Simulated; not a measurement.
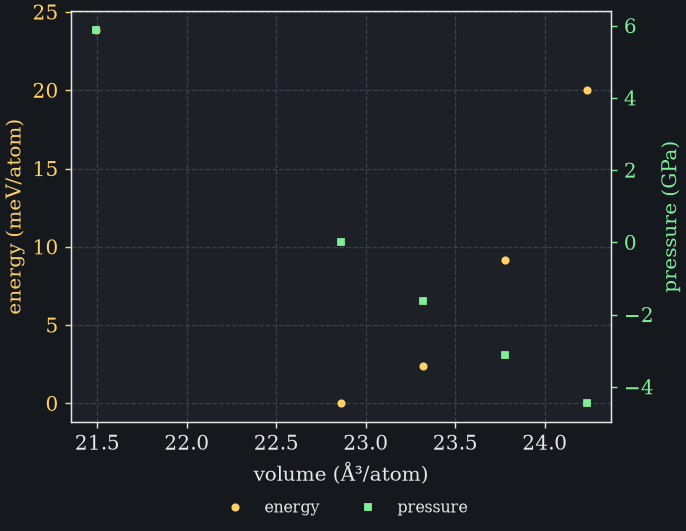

The plot gives the computed energy and pressure against volume for LuAs, space group Fm-3m (No. 225).

Cell as given: a = 4.014 Å, b = 4.014 Å, c = 4.014 Å, α = 60.00°, β = 60.00°, γ = 60.00°; 2 atoms.

Computed with an electronic-structure code: all-electron LAPW DFT, no spin polarisation; energies at scaled volumes of the given cell, shape and fractions fixed, counted from the fit's minimum, third-order Birch-Murnaghan fit. Level: r2SCAN.

k mesh 8×8×8; occupations Fermi–Dirac; smearing width 0.05 eV; potentials all electron LAPW, scalar relativistic; program settings basis error eV/atom 0.001.

The points at volume 21.95 Å³/atom and 22.41 Å³/atom are left out of the plot. What values does the calculation give there?

| volume (Å³/atom) | energy (meV/atom) | pressure (GPa) |
| --- | --- | --- |
| 21.95 | 10.23 | 3.72 |
| 22.41 | 2.47 | 1.77 |

Timing: the r2SCAN equation of state behind this (2 atoms in its input) took 40 s of wall time on one thread of AMD EPYC 9R45 (Zen 5). The host was shared, so the time is rough. The program was a development build.
